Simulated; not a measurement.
# HfGe (singlet): inputs that go wrong at distance Hf1–Ge2 = 2.840 Å

3 inputs are run for HfGe (singlet) as typed; the log has to tell whether the result can be used and what must change.

Computed with an electronic-structure code, Gaussian basis. Level: the settings change from run to run.

60 further runs of the same task are left out: 21 for a known fault of the program, 32 that didn't finish, 7 set aside as unsound or not needed.

## (1) The system

The geometry derives from a PBE0/def2-TZVP stationary point (not a proven minimum). One bond is set to the value named and the two fragments are kept rigid. No spin-orbit coupling is included. Elements past krypton take def2 core potentials. The filled d shell of Ge may be among the frozen orbitals whatever the setting's name suggests; the logs give the count.

2 atoms, charge 0, spin multiplicity 1.

Atoms are counted from 1 here; the program's logs count them from 0.

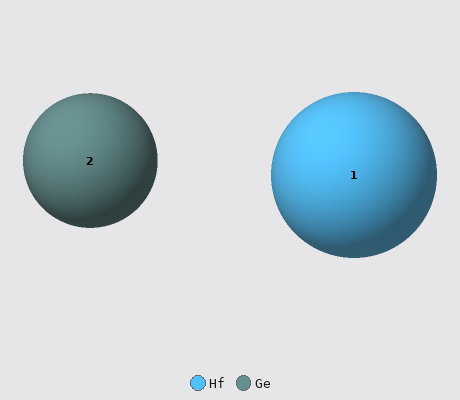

The structure; hafnium blue, germanium teal; atoms are numbered from 1 in the order of the file.

Coordinates:

```xyz
2
GeHf
Hf    0.00000    0.00000    0.00000
Ge    0.00000    0.00000    2.84000
```

## (2) Try 1

Input file in.yaml:

```yaml
crystal:
  periodic: [false, false, false]
  atoms:
    - {symbol: Hf, position_ang: [0.000000, 0.000000, 0.000000]}
    - {symbol: Ge, position_ang: [0.000000, 0.000000, 2.840000]}
basis:
  gaussian: {orbitals: def2-SVP}
hamiltonian: {xc: pbe0}
correlation: {method: sc_nevpt2, electrons: outside_noble_gas, active_space: {window: {electrons: 2, orbitals: 2}}}
accuracy: high
```

Command:

```console
dft run in.yaml --threads 1 --pin off --events-out ev --progress --plain --max-ram 2393MiB
```

The log of the run:

```text
Error: invalid value for `correlation.active_space`: it starts from restricted Hartree–Fock orbitals; set hamiltonian.xc: hf without magnetization.spin_polarized
```

It took 0.03 s on 1 thread of Arm Neoverse V1, shared host.

What is wrong: The run was refused. An active space is asked on a functional's orbitals. Fix: start from Hartree-Fock.

## (3) Try 2

Input file in.yaml:

```yaml
crystal:
  periodic: [false, false, false]
  atoms:
    - {symbol: Hf, position_ang: [0.300000, 0.300000, 2.890000]}
    - {symbol: Ge, position_ang: [0.000000, 0.000000, 2.840000]}
basis:
  gaussian: {orbitals: def2-SVP}
magnetization: {spin_polarized: false}
hamiltonian: {xc: hf}
accuracy: high
output: {orbitals: {seedname: orbitals}}
```

Launched as before.

The log of the run:

```text
Functional definition: HF
  name "HF"
  cite "Fock, Z. Phys. 61, 126 (1930) doi:10.1007/BF01340294"
  parent pbe
  exchange = exact_x
  correlation = 0
1061 factors; integrals over basis functions are off by at most 3.8e-9 eV
mean field evaluation 1: about -52934.0551 eV, gradient 2.0e2 eV
mean field evaluation 2: about -52936.5437 eV, gradient 2.0e2 eV
mean field evaluation 4: about -52966.5684 eV, gradient 8.0e0 eV
mean field evaluation 8: about -52966.8037 eV, gradient 8.3e-1 eV
mean field evaluation 16: about -52966.8114 eV, gradient 3.0e-8 eV
mean field -52966.81137712 eV, -1946.4944159148 hartree, gradient 1.3e-8 eV, S^2 0.000000; 0 other end points of the search recorded, 0 dependent functions left out
reference -52966.81137712 eV, -1946.4944159148 hartree; 22, 22 occupied and 42, 42 virtual orbitals, 1061 factors
Total energy: -52966.81137712 eV, -1946.4944159148 hartree
```

Wall time 1.3 s (1 thread of Arm Neoverse V1, shared host).

Diagnosis: The run converged, which proves nothing about the input. One atom lies on top of another. The shortest distance is 0.43 Å, against 2.84 Å in the geometry of step 1. Its energy belongs to another geometry. Fix: restore its position.

## (4) Try 3

Input file in.yaml:

```yaml
crystal:
  periodic: [false, false, false]
  atoms:
    - {symbol: Hf, position_ang: [0.000000, 0.000000, 0.000000]}
    - {symbol: Ge, position_ang: [0.000000, 0.000000, 2.840000]}
basis:
  gaussian: {orbitals: def2-SVP}
correlation: {method: fic_mrcisd_q, electrons: outside_noble_gas, active_space: {window: {electrons: 2, orbitals: 2}}}
magnetization: {spin_polarized: true, initial_magnetization: 0}
```

Same command.

The log of the run:

```text
Error: invalid value for `correlation.active_space`: it starts from restricted Hartree–Fock orbitals; set hamiltonian.xc: hf without magnetization.spin_polarized
```

It took 0.03 s on 1 thread of Arm Neoverse V1, shared host.

**Diagnosis.** The run was refused. An active space is asked on unrestricted orbitals. Cure: drop spin_polarized: true.

## (5) Summary

```tsv
try	level	ended	cause	time
1	NEVPT2(2,2)/def2-SVP	refused	an active space is asked on a functional's orbitals	0.03 s
2	HF/def2-SVP	converged	one atom lies on top of another	1.3 s
3	MRCISD+Q(2,2)/def2-SVP	refused	an active space is asked on unrestricted orbitals	0.03 s
```

2 refused, 1 converged. The input that converges on a wrong geometry or spin is the dangerous one: no error points at it, so geometry and ⟨S²⟩ have to be checked.
